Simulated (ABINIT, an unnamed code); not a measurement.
## Er: heat capacity C_V against temperature, fitted and tested on a withheld row

System: Er, 2 Er in the cell, space group P6_3/mmc. Cell as run: a = 3.564, b = 3.564, c = 5.565 Å, angles 90.0, 90.0, 120.0°, 2 atoms.

Method: DFT PBE, scalar-relativistic, plane waves, PseudoDojo norm-conserving, 4f in core pseudopotentials (ABINIT 10.8.3). Settings shared by all rows: cutoff 22 Ha, 12×12×8 k-mesh, nonlocal form Legendre, Gaussian occupations, smearing width 0.01 Ha, 3×3×2 q-mesh, DOS mesh 15×15×8. The files freeze the 4f shell of Er into the core, so its moment is left out. The base run prints -1.1 GPa, mostly the error of a finite basis; the relaxation, with a smoothed and higher cutoff, had brought the cell to rest. These are harmonic frequencies at zero temperature: anharmonic shifts and linewidths and thermal expansion are left out. Spin-orbit coupling is left out, which can matter for the heavy elements here. The 4f electrons are frozen in the core as for a trivalent ion, so their moments and any magnetic order are left out. Electron-phonon sums were run after this but are left out, since no second program bore their λ out within 30 %; a λ that a log prints is not taken as a result. The cutoff lies under the value recommended for these files.

Harmonic thermodynamic functions per atom, summed over the density of states scaled to three modes an atom; melting is ignored.

Computed values, one withheld:

```
temperature (K)  heat capacity C_V (J/mol-atom/K)
              0                              0.00
             50                             16.50
            100                             22.32
            200                                 ?
            300                             24.63
            400                             24.77
            500                             24.83
            600                             24.86
            700                             24.89
            800                             24.90
            900                             24.91
           1000                             24.92
```

What heat capacity C_V should the row at temperature = 200 K hold? Fit a suitable law to the other rows.

**Law.** At high temperature the harmonic heat capacity approaches 3R as C_V = 3R (1 − Θ²/20T² + b/T⁴), a parabola in 1/T², with Θ the second-moment Debye temperature. Only rows above 0.85 × 3R are used. In symbols, C_V = c0 + c1 w + c2 w², w = 10⁴/T², with heat capacity C_V in J/mol-atom/K.

**Fit.** Least squares on 9 rows gives c0 = 24.9455, c1 = -2.8655 and c2 = 0.24001.

```csv
temperature (K),w,computed,fit,computed − fit
100,1,22.32,22.320,0.000
300,0.11111,24.63,24.630,0.000
400,0.0625,24.77,24.767,0.003
500,0.04,24.83,24.831,-0.001
600,0.027778,24.86,24.866,-0.006
700,0.020408,24.89,24.887,0.003
800,0.015625,24.90,24.901,-0.001
900,0.012346,24.91,24.910,0.000
1000,0.01,24.92,24.917,0.003
```

The intercept, 24.95, stands against 3R = 24.94 J/(mol K). From the linear term, Θ = √(−20 × 10⁴ c1 / c0) = 152 K.

**Prediction.** At temperature = 200 K, w = 0.25, so the law predicts 24.244 J/mol-atom/K. The computed value is 24.25 J/mol-atom/K, within one unit of its last digit of the prediction. The row lies between fitted rows, so this is an interpolation. The miss is of the size of the rounding of the printed values.

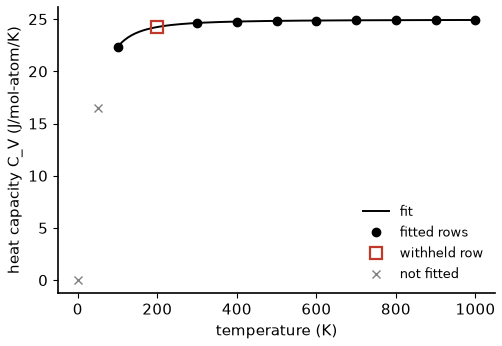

The rows, the fitted law and the withheld row.

Wall times in the study that this comes from, which may hold more runs than are used here (ABINIT, PBE, Er, 2 atoms, k-mesh 12×12×8, cutoff 22 Ha), on shared hosts:

| run | q-mesh | hardware | wall time |
| --- | --- | --- | --- |
| single point | – | 16 MPI ranks of Arm Neoverse V1 | 9.8 s |
| phonons by linear response | 3×3×2 | 16 MPI ranks of Arm Neoverse V1 | 16 min |
| phonon density of states | 3×3×2 | 1 thread of Arm Neoverse V1 | 0.54 s |

Each time is that of one step. Some steps read the files of earlier runs, which need not all be listed here.

[Host names and launcher messages were left out of these logs when they were recorded.]

[Logs are printed without paths, hosts, clocks, repeated set-up lines and the standing remarks that a program may print on its own settings, such as how far it seeks lower states.]

[Hosts, paths, dates, database ids (printed as entryN), source tags and the programs' standing remarks are cut or masked in the printed files.]
